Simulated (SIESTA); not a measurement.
# Energy of DyAs along an even scaling of the cell

System: DyAs (Fm-3m, 2 atoms in the cell).
Method: Kohn-Sham DFT of a periodic cell, PBE, PseudoDojo 0.4 standard with PseudoDojo 3+ lanthanides (4f in the core), converted to PSML, spin-polarised (SIESTA 5.4.2).

The 7 runs differ only in the geometry, by an even scaling of the cell at fixed fractional positions. The structure derives from an entry of the Crystallography Open Database.

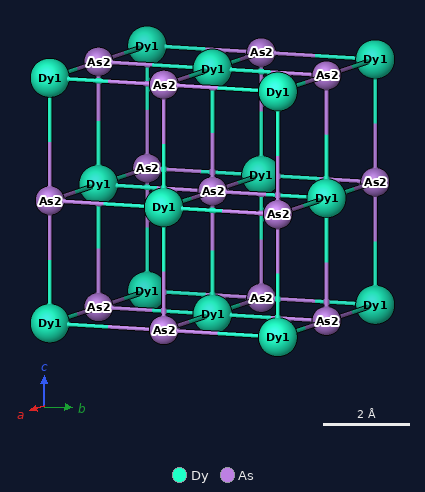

Figure 1. The structure of run 4 (ball-and-stick view of the cell 4 times as large as that of the calculation, set on its symmetry axes, seen slightly off an axis; atoms are numbered from 1 in the order of the input).

### Input of run 4
```
SystemName                      DyAs
SystemLabel                     DyAs
NumberOfSpecies                 2
NumberOfAtoms                   2
%block ChemicalSpeciesLabel
  1  66 Dy
  2  33 As
%endblock ChemicalSpeciesLabel
%include structure.fdf

%block kgrid.MonkhorstPack
    8   0   0  0.0
    0   8   0  0.0
    0   0   8  0.0
%endblock kgrid.MonkhorstPack
XC.Functional                   GGA
XC.Authors                      PBE
PAO.BasisSize                   DZP
PAO.EnergyShift                 0.002 Ry
Mesh.Cutoff                     800 Ry
Spin                            polarized
%block DM.InitSpin
    1   5.000
    2   0.000
%endblock DM.InitSpin
OccupationFunction              FD
ElectronicTemperature           0.05 eV
MaxSCFIterations                200
SCF.MustConverge                false
SCF.Mixer.Method                Pulay
SCF.Mixer.Weight                0.1
SCF.Mixer.History               10
SCF.DM.Tolerance                5.0e-05
SCF.H.Tolerance                 1.0e-03 eV
WriteForces                     true
Charge.Mulliken                 end
Charge.Hirshfeld                end
Charge.Voronoi                  end
SaveRho                         true
SaveElectrostaticPotential      true
%block SyntheticAtoms
  1
  6 6 5 5
  2.0 0.0 1.0 0.0
%endblock SyntheticAtoms
```

### File structure.fdf of run 4
```
LatticeConstant                 1.0 Ang
%block LatticeVectors
     0.0000000000     2.8900000000     2.8900000000
     2.8900000000     0.0000000000     2.8900000000
     2.8900000000     2.8900000000     0.0000000000
%endblock LatticeVectors
AtomicCoordinatesFormat         Fractional
%block AtomicCoordinatesAndAtomicSpecies
     0.0000000000     0.0000000000     0.0000000000  1  Dy
     0.5000000000     0.5000000000     0.5000000000  2  As
%endblock AtomicCoordinatesAndAtomicSpecies
```

Command:
```bash
siesta < DyAs.fdf > DyAs.out 2>&1
```

Run 5 has the same physical settings and fractional positions; its lattice vectors (Å) are:
```
   0.000000    2.909140    2.909140
   2.909140    0.000000    2.909140
   2.909140    2.909140    0.000000
```

### Results, with one run withheld

```csv
run,volume per atom (Å³),"free energy per atom, from the lowest run given (meV)",pressure (GPa)
1,22.689,42.92,7.98
2,23.172,22.47,5.65
3,23.655,8.60,3.63
4,24.138,0.54,1.76
5,24.620,?,?
6,25.103,0.00,−1.45
7,25.586,6.51,−2.81
```

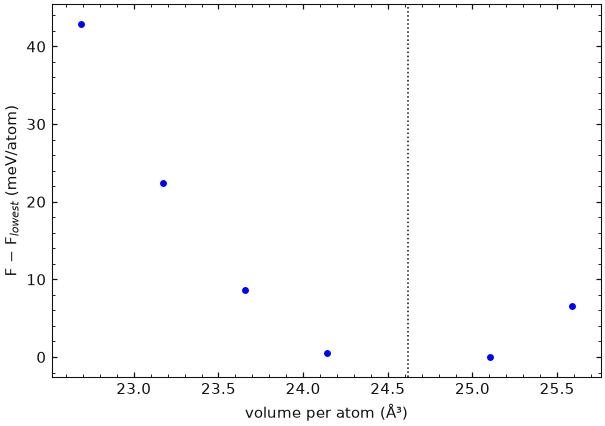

Figure 2. Free energy per atom of the runs given; the dotted line marks run 5.

What should run 5 give?

A cubic polynomial in V^(−2/3) (the Birch–Murnaghan form), fitted to the 6 runs given, misses them by at most 0.03 meV per atom. With x = V^(−2/3) − 0.12012 Å⁻², it reads F = 1.997 + 4087.4 x + 1.0103e+06 x² + 1.6892e+05 x³ (meV per atom). At run 5 it gives −2.13 meV per atom, and the run itself gives −2.17. The slope of the fit gives a pressure −dF/dV of 0.07 GPa there, and the run prints 0.05 GPa. The fit has its minimum at 24.640 Å³ per atom, where V d²F/dV² gives 81.4 GPa: the bulk modulus at this level, since symmetry fixes the shape and the positions.

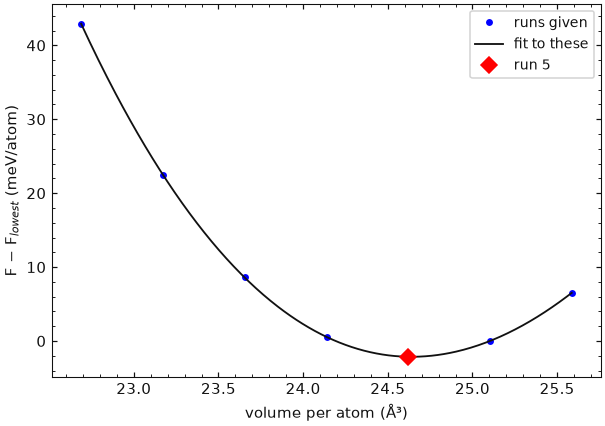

Figure 3. The fit and the withheld run.

### Some lines of the output (run 5)
```
[...]
outcell: Cell volume (Ang**3)        :     49.2406
stepf: Fermi-Dirac step function
siesta: Etot    =     -4068.945176
siesta: FreeEng =     -4068.945855
        iscf     Eharris(eV)        E_KS(eV)     FreeEng(eV)     dDmax    Ef(eV) dHmax(eV)
siesta: E_KS(eV) =            -4069.8924
siesta: E_KS - E_eggbox =     -4069.8924
siesta: Etot    =     -4069.892445
siesta: FreeEng =     -4069.894422
siesta:         Fermi =      -5.165467
siesta: Cell volume =         49.240641 Ang**3
    Orbital volume contribution        =           3.251219 eV
```

Notes: Points of doubt noted for this run: mulliken charges of long orbitals; trivalent lanthanide file without f moment. With a small basis of atomic orbitals these values can differ much from converged plane-wave results.

Run times: 7 timed runs behind this (PBE single point; inputs of 2 atoms) took 2.4 to 2.9 min of wall time each (median 2.7 min), on one thread of Arm Neoverse V1. The hosts were shared with other jobs, which can slow a run.
